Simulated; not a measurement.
# Density of states of Sc

Sc, hexagonal, space group P6₃/mmc (No. 194), a = 3.309 Å and c = 5.273 Å. Computed with PBE (a plane-wave cutoff of 420 eV and 12 × 12 × 8 k-points); the density of states was taken on 18 × 18 × 10 k-points. Zero is the Fermi level.

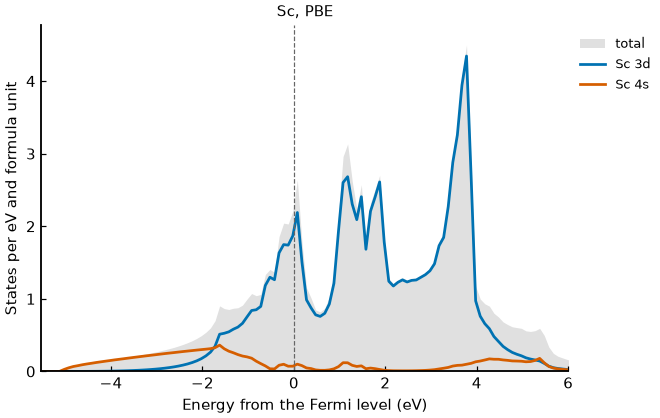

At the Fermi level the density of states is 2.3 states per eV and formula unit, mainly Sc 3d (85 %). The Fermi level lies at a peak of the curve, which within 1.5 eV falls to 0.85 below and 0.82 above. From the Fermi level filled states run without a break down to −4.9 eV; the lowest 1 eV of this range is almost purely Sc 4s (98 %).

Cost of the run (SCF, fields at the nuclei and DOS, PBE, Sc, 2 atoms, k-mesh 12×12×8, cutoff 420 eV, dense mesh 18×18×10): 2.8 s of wall time on 4 threads of AMD EPYC 7B13 (Zen 3), shared host.
